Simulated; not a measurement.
# Mo (Im-3m) as a conductor: channels at the Fermi level

Aim: how many channels does Mo (Im-3m) offer at the Fermi level, and how does that depend on direction?

Method: plane-wave DFT, r2SCAN, PAW files; ballistic transport by layer matching (Landauer), zero bias.

## (1) The structure

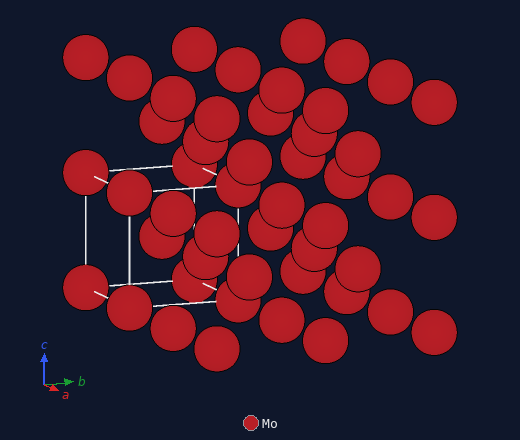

Start, viewed slightly off an axis; molybdenum red. 3×2×2 cells are drawn. This picture shows the conventional cell, with its axes. Some periodic images of atoms are drawn too.

## (2) Ground state

A single point of the primitive cell comes first: the pressure and the density of states show where the cell and the Fermi level stand, and the states by energy give velocity sums over the whole Fermi surface.

The input, input.yaml:

```yaml
crystal:
  lattice:
    - [-1.573415, 1.573415, 1.573415]
    - [1.573415, -1.573415, 1.573415]
    - [1.573415, 1.573415, -1.573415]
  atoms:
    - { symbol: Mo, position: [0.0, 0.0, 0.0] }
hamiltonian:
  xc: r2scan
scf:
  occupations: { method: fermi_dirac, width: 0.05 }
kpoints:
  mp_grid: { grid: [18, 18, 18] }
output:
  states_by_energy: { minimum_broadening: 0.025 }
  dos: { projected: false, e_range: [-8, 6], de: 0.05 }
  forces: true
  stress: true
```

Command:

```bash
dft run input.yaml --threads 2 --pin off --max-ram 4096MiB --backend cpu --events-out ev --progress --plain --runs-dir out
```

Numbers of over 12 decimals in the logs are rounded to 6 here.

The log of the run:

```text
Engine: dft, x86_64-unknown-linux-gnu
Pseudopotentials: kind: paw
Pseudopotential: Mo, paw, valence charge 14, recommended cutoff 500 eV (meta_gga), Mo.paw
Functional definition: r2SCAN
  parameter k0 = 0.174
  parameter k1 = 0.065
  parameter a1 = 4.9479
  exchange = r2scan_x(k0 = k0, k1 = k1, a1 = a1)
  correlation = r2scan_c
Crystal: 1 atoms, lattice volume = 15.581 Å³
Basis set: ecut = 500 eV, 381 PW (Γ), exchange–correlation on 80×80×80 points (64 copies of the dense FFT grid, shifted against one another)
Bands: 11, of which v1, the nominal top of the filled ones, is band 7 counted from 1 (6 counted from 0)
Symmetry: 48 space group operations
Space group: Im-3m (ITA 229), of the structure as read, at distance tolerance 2.5e-5 Å
k-points: 195 of 5832
Non-local potential: Mo, projectors of the file, l = 0: 3, l = 1: 2, l = 2: 2, l = 3: 1
PAW form: soft (Blöchl's): semilocal exchange-correlation on the pseudo side does not see the compensation charge
PAW frozen core: Mo, regenerated for the run's functional (the file was generated under x = pbe(κ = 0.804, μ = 0.219515), c = pbe(β = 0.066725))
PAW one-centre angular grid: Mo, 590 points (default); XC on 160 Gauss nodes
Initial density: superposition of atomic densities (neutral atoms: chi_scale 0, normalization atom), corrected by the library's trained network
Initial wavefunctions: pseudopotential atomic-orbital guess
Functional: x = r2scan, c = r2scan; τ floored in thin density (d = 2e-4 eV/Å³)
SCF iter   1: F=—  HF=-4967.596980 eV  |F-HF|=—  |Δ(HF+E_count)|=         —  Δρ=9.47e-3  dr2=1.08e-2  dr2_τ=1.99e-2  ethr=1.77e-3  ⟨swp⟩=5.3  Hψ=13227  notcnv=0
preconditioner: auto → none  [metal: Δε(μ)=0.043 eV  Ē_g=8.821 eV  σ=0.050 eV  W_gap=0.21  n_scr=0 (ndim 8)  ℏωp=23.0 eV  f_vac=0.000  D(μ)=0.57/eV (n_scr^D=0)]
SCF iter   2: F=—  HF=-4967.596523 eV  |F-HF|=—  |Δ(HF+E_count)|=   4.57e-4  Δρ=3.11e-3  dr2=2.85e-4  dr2_τ=4.43e-4  ethr=7.75e-5  ⟨swp⟩=2.9  Hψ=5738  notcnv=0  defer=8
SCF iter   3: F=—  HF=-4967.596764 eV  |F-HF|=—  |Δ(HF+E_count)|=   2.41e-4  Δρ=1.40e-3  dr2=5.59e-5  dr2_τ=1.44e-5  ethr=2.03e-6  ⟨swp⟩=1.1  Hψ=2205  notcnv=0  defer=8
SCF iter   4: F=—  HF=-4967.596826 eV  |F-HF|=—  |Δ(HF+E_count)|=   6.26e-5  Δρ=5.81e-5  dr2=1.98e-7  dr2_τ=4.39e-8  ethr=4.00e-7  ⟨swp⟩=3.0  Hψ=3598  notcnv=0  defer=8
iter 5 did not close the SCF: its close was put off for the readings that it lacked (scf_convergence_deferred on its scf_iter line)
SCF iter   5: F=-4967.596827 eV  HF=-4967.596827 eV  |F-HF|=1.47e-9  |Δ(HF+E_count)|=   4.58e-8  Δρ=7.46e-6  dr2=5.45e-9  dr2_τ=1.99e-9  ethr=1.42e-9  ⟨swp⟩=2.1  Hψ=3265  notcnv=0  defer=8
SCF iter   6: F=-4967.596827 eV  HF=-4967.596827 eV  |F-HF|=1.00e-11  |Δ(HF+E_count)|=  4.16e-10  Δρ=9.62e-7  dr2=7.51e-11  dr2_τ=9.10e-12  ethr=3.90e-11  ⟨swp⟩=1.8  Hψ=6597  notcnv=0
SCF 1 converged in 6 iterations: F = -4967.596827 eV  dr2 = 7.51e-11
  greatest PAW one-centre occupation: 0.997 electrons in one spin orbital (limit 2), on the Mo atom at site 0 (counted from 0), in its partial waves of l = 0
NSCF: frozen V_eff on 8 k-points
SCF converged after 6 iterations
Free energy (F): -4967.596827 eV
Harris-Foulkes:  -4967.596827 eV  (|F-HF|=1.00e-11)
Internal energy: -4967.592142 eV  (E = F + TS)
E sigma→0 (E₀):  -4967.594484 eV
Entropy (-TS):   -0.004684 eV (-4.684 meV/atom)
Fermi energy:    21.148123 eV
--- Per-component energies (eV) ---
  E_band       = -66.514053
  E_kinetic    = 440.062419
  E_local      = -778.844315  (includes V_loc(G=0)·N_el)
  E_nonlocal   = 142.190075
  E_hartree    = 256.990051
  E_xc         = -178.625481
  E_vxc        = -256.452174  (∫ρ·V_xc dr)
  E_paw        = -3217.164903  (= ΣΔE_a)
  E_vpaw       = -144.442890  (= ΣTr[D̂ρ^β])
  E_aug_tail   = 0.000003  (compensation charges beyond the density's cutoff)
  E_vtau       = 16.992506  (kinetic-family band-sum trace: ∫τ·v_τ [+ j·A + Jᵃ·Aᵃ] dr)
  E_ewald      = -1631.978787
  E_core_change = -0.221204  (= ΣΔE_core)
  E_smearing   = -0.004684  (= −TS)
  E_closure    = 0.000000  (closes the sum)
  Σ components = -4967.596827   (vs F -4967.596827, Δ=0.00e0)
--- Forces (eV/Å), atoms counted from 1 ---
  atom   1  Mo    -0.00000000     0.00000000    -0.00000000
  max |Σ_I F_I| component: 4.31e-32 eV/Å
--- Stress (GPa, compression-positive) ---
        0.951541      -0.000000      -0.000000
        0.000000       0.951541       0.000000
        0.000000       0.000000       0.951541
  P = ⅓ Tr σ = 0.9515 GPa (9.515 kbar)
--- Band table (eV; the first three rows and the last of 195) ---
  k-point 0: bands = [... 3 lower, -14.5676, 13.4781, 19.7051, 19.7051, 19.7051, 23.0452, 23.0452, 36.4528]
  k-point 1: bands = [... 3 lower, -14.5680, 13.6225, 19.6226, 19.6911, 19.8396, 22.9202, 23.0461, 36.5604]
  k-point 2: bands = [... 3 lower, -14.5690, 14.0349, 19.3935, 19.6319, 20.2374, 22.6430, 23.0547, 36.8184]
  k-point 194: bands = [... 3 lower, -15.6044, 15.4726, 15.4726, 25.2809, 25.2809, 25.2809, 30.6255, 30.6255]
```

Wall time 48 s (2 threads of AMD EPYC 9R45, shared host); peak memory 0.93 GiB; 92 s of CPU time.

Reading the cycles: dr2 is the Hartree energy of the density residual (eV), the measure of convergence; HF is the Harris–Foulkes estimate of the energy, which meets the free energy F at convergence.

Numbers from this step:

* free energy: -4967.5968 eV
* energy at zero smearing: -4967.5945 eV
* Fermi energy: 21.15 eV
* pressure: 0.9515 GPa

The density of states has structure finer than the step of the table below, so its rows give means over 0.5 eV, whole bins alone (the curve runs from -8 to 2.6 eV). Peaks (eV: height): -4.30: 1.52, -3.15: 2.39, -1.80: 2.56.

Cut short of the highest computed levels, where the bands run out. Density of states against energy, zero at the Fermi level; means over each step:

| energy (eV) | density of states (states/eV a cell) |
| --- | --- |
| -7.5 | 0.0176 |
| -7.0 | 0.0501 |
| -6.5 | 0.0775 |
| -6.0 | 0.114 |
| -5.5 | 0.451 |
| -5.0 | 1.02 |
| -4.5 | 1.37 |
| -4.0 | 1.12 |
| -3.5 | 1.14 |
| -3.0 | 1.69 |
| -2.5 | 0.915 |
| -2.0 | 1.53 |
| -1.5 | 1.22 |
| -1.0 | 0.540 |
| -0.5 | 0.473 |
| 0.0 | 0.541 |
| 0.5 | 0.877 |
| 1.0 | 1.08 |
| 1.5 | 1.25 |
| 2.0 | 1.33 |

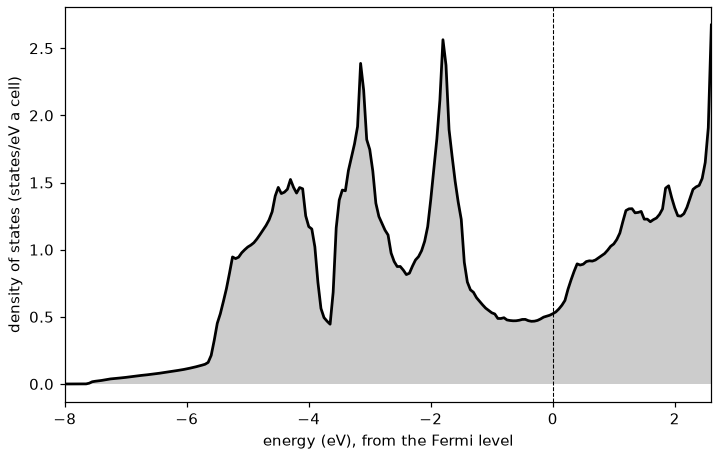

Density of states, plotted against energy.

The pressure of 0.95 GPa shows that this functional would expand the cell, by an amount that the stiffness sets; the lattice is kept as given.

## (3) Current along the normal of (100)

System of this step: Mo. It takes space group Im-3m (No. 229, cubic). Conventional cell: a = 3.147 Å, b = 3.147 Å, c = 3.147 Å, α = 90.00°, β = 90.00°, γ = 90.00°. Nearest to Mo lie 8 Mo at 2.73 Å. built on the (1 0 0) plane.

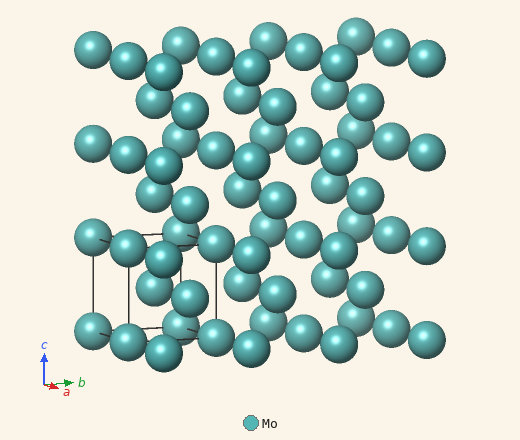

The cell of this step (molybdenum teal). 2×3×3 cells are drawn. Some periodic images of atoms are drawn too.

The input, input.yaml:

```yaml
crystal:
  lattice:
    - [3.14683, 0.0, 0.0]
    - [0.0, 3.14683, 0.0]
    - [0.0, 0.0, 3.14683]
  atoms:
    - { symbol: Mo, position: [0.0, 0.0, 0.0] }
    - { symbol: Mo, position: [0.5, 0.5, 0.5] }
hamiltonian:
  xc: r2scan
scf:
  occupations: { method: fermi_dirac, width: 0.05 }
kpoints:
  mp_grid: { grid: [13, 13, 13] }
output:
  transmission:
    leads: [[0, 0]]
    kmesh: [26, 26]
    e_range: [-0.27, 0.27]
    de: 0.036
```

The log of the run:

```text
[...]
Crystal: 2 atoms, lattice volume = 31.162 Å³
Basis set: ecut = 500 eV, 751 PW (Γ), exchange–correlation on 96×96×96 points (64 copies of the dense FFT grid, shifted against one another)
Bands: 18, of which v1, the nominal top of the filled ones, is band 14 counted from 1 (13 counted from 0)
Symmetry: 96 space group operations
[...]
k-points: 84 of 2197
[...]
SCF iter   1: F=—  HF=-9935.198256 eV  |F-HF|=—  |Δ(HF+E_count)|=         —  Δρ=9.38e-3  dr2=2.10e-2  dr2_τ=4.02e-2  ethr=1.77e-3  ⟨swp⟩=5.3  Hψ=6886  notcnv=0
[...]
SCF iter   6: F=-9935.198321 eV  HF=-9935.198321 eV  |F-HF|=6.48e-10  |Δ(HF+E_count)|=   4.86e-8  Δρ=3.42e-6  dr2=9.75e-10  dr2_τ=4.16e-10  ethr=1.93e-10  ⟨swp⟩=1.0  Hψ=4372  notcnv=0
SCF 1 converged in 6 iterations: F = -9935.198321 eV  dr2 = 9.75e-10
[...]
transmission: 55 of 525 steps passed
transmission: 105 of 525 steps passed
[...]
transmission: 525 of 525 steps passed
SCF converged after 6 iterations
Free energy (F): -9935.198321 eV
[...]
Internal energy: -9935.189765 eV  (E = F + TS)
E sigma→0 (E₀):  -9935.194043 eV
Entropy (-TS):   -0.008556 eV (-4.278 meV/atom)
Fermi energy:    21.186013 eV
[...]
--- Band table (eV; the first three rows and the last of 84) ---
  k-point 0: bands = [... 10 lower, 15.4740, 19.7060, 19.7060, 19.7060, 23.0472, 23.0472, 25.2829, 25.2829]
  k-point 1: bands = [... 10 lower, 15.5937, 19.6954, 19.6954, 19.7663, 22.8579, 23.1115, 24.8871, 24.8871]
  k-point 2: bands = [... 10 lower, 15.9317, 19.6767, 19.6767, 19.9461, 22.3328, 23.2971, 24.0116, 24.0116]
  k-point 83: bands = [... 10 lower, 18.1107, 18.5347, 18.5347, 18.6841, 23.8346, 23.8346, 23.8366, 23.8366]
--- Transmission ---
  basis      : 101 plane waves across, 5 finite elements along
  points     : 105, standing for a mesh of 26 x 26
  filling    : by the input's occupations and mesh, since the crystals that have channels conduct as metals do. If one of these is a semiconductor, that mesh has misplaced its level
  energies   : 16 from -0.270000 to 0.270000 eV about the Fermi level, 0.036000 eV apart; the leads are filled to 0.000000 eV, and channels, transmission and decay are at 0.018000 eV
  crystal 0  : Mo2, at the sites [0, 0], period 3.1468 Å: whole cells are its period
    offset         : up to 0.0000 Å between an atom of the period and one for which it stands
    filled         : 23.9 meV over the level at which it is neutral
    channels       : 1.547337e0 a spin
    conductance    : 1.2232e15 S/m² at 300 K; may be off by some 0.0 % by where its bands' edges are placed, 5.1 % from the k-mesh, 0.1 % from the distance to neutral
    slowest decay  : 0.0087 /Å at (0.3077, 0.1154)
```

The job ended after 41 s (2 threads; peak memory 0.45 GiB; 76 s of CPU time).

Numbers from this step:

- free energy: -9935.1983 eV
- energy at zero smearing: -9935.1940 eV
- Fermi energy: 21.19 eV
- cell area: 9.903 Å²
- ballistic conductance of the lead: 1.22e15 S/m²
- estimated errors of the lead's conductance: 0, 5.1, 0.1 % (band edges, k-mesh, distance from neutral)
- lead conductance per cell: 1.563 G₀

Per spin. The open channels, zone mean, lead by energy, zero at the Fermi level:

| energy (eV) | open channels, zone mean, lead |
| --- | --- |
| -0.270 | 1.55 |
| -0.234 | 1.58 |
| -0.198 | 1.57 |
| -0.162 | 1.55 |
| -0.126 | 1.57 |
| -0.090 | 1.58 |
| -0.054 | 1.55 |
| -0.018 | 1.56 |
| 0.018 | 1.55 |
| 0.054 | 1.55 |
| 0.090 | 1.65 |
| 0.126 | 1.67 |
| 0.162 | 1.79 |
| 0.198 | 1.89 |
| 0.234 | 1.88 |
| 0.270 | 1.99 |

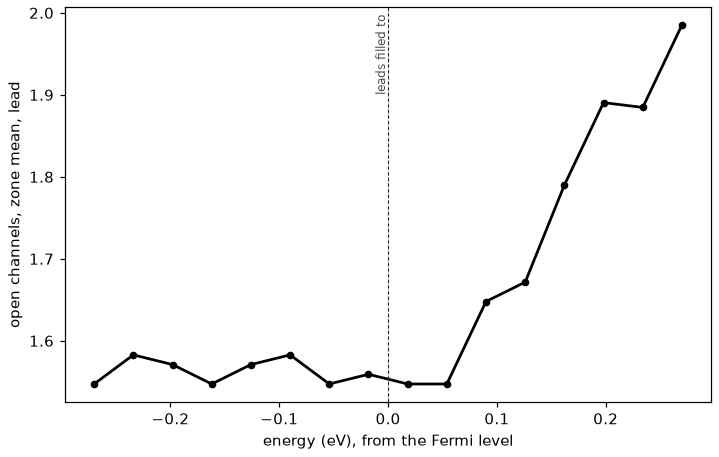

Open channels, zone mean, lead, plotted against energy.

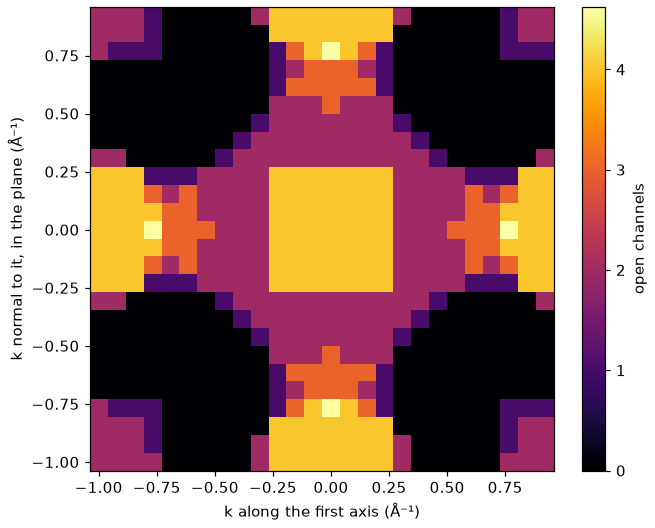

Open channels over k1 and k2. At -0.0180 eV from the Fermi level (the log's summary may quote the solved energy on the other side of it).

K parallel (0, 0); listed up to 1.5 Å⁻¹. Im kz of the slowest decaying states against energy, zero at the Fermi level:

| energy (eV) | decay 1 (Å⁻¹) | decay 2 (Å⁻¹) | decay 3 (Å⁻¹) |
| --- | --- | --- | --- |
| -0.270 | 0.446 | 0.716 | 0.803 |
| -0.234 | 0.447 | 0.721 | 0.797 |
| -0.198 | 0.447 | 0.725 | 0.790 |
| -0.162 | 0.448 | 0.729 | 0.784 |
| -0.126 | 0.449 | 0.732 | 0.778 |
| -0.090 | 0.449 | 0.736 | 0.772 |
| -0.054 | 0.450 | 0.740 | 0.765 |
| -0.018 | 0.450 | 0.743 | 0.759 |
| 0.018 | 0.451 | 0.747 | 0.752 |
| 0.054 | 0.451 | 0.746 | 0.750 |
| 0.090 | 0.452 | 0.739 | 0.753 |
| 0.126 | 0.452 | 0.732 | 0.756 |
| 0.162 | 0.453 | 0.725 | 0.759 |
| 0.198 | 0.453 | 0.719 | 0.762 |
| 0.234 | 0.453 | 0.711 | 0.765 |
| 0.270 | 0.454 | 0.704 | 0.767 |

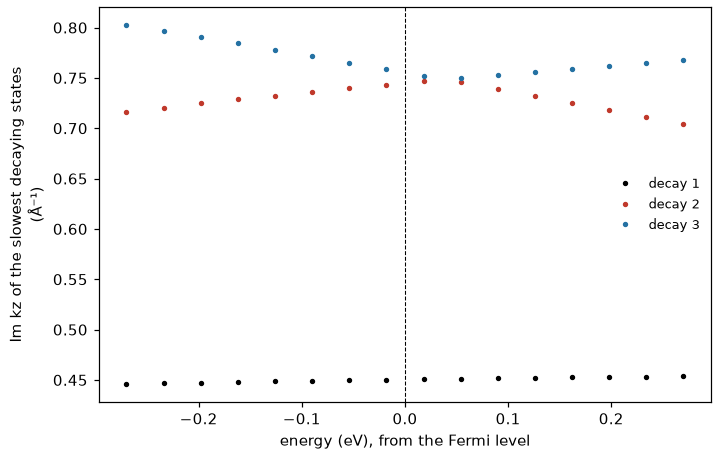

Im kz of the slowest decaying states, plotted against energy.

The program's largest error estimate for it is 5.1 %, from the k-mesh.

By hand: G/A = G0 N/A = 7.748×10⁻⁵ S × 1.563 / 9.903×10⁻²⁰ m² = 1.22×10¹⁵ S/m², with N the thermal mean of the channels per spin.

(Continued in part 2 of 3.)

[Logs are printed without paths, hosts, clocks, repeated set-up lines and the standing remarks that a program may print on its own settings, such as how far it seeks lower states.]

[Hosts, paths, dates, database ids (printed as entryN), source tags and the programs' standing remarks are cut or masked in the printed files.]
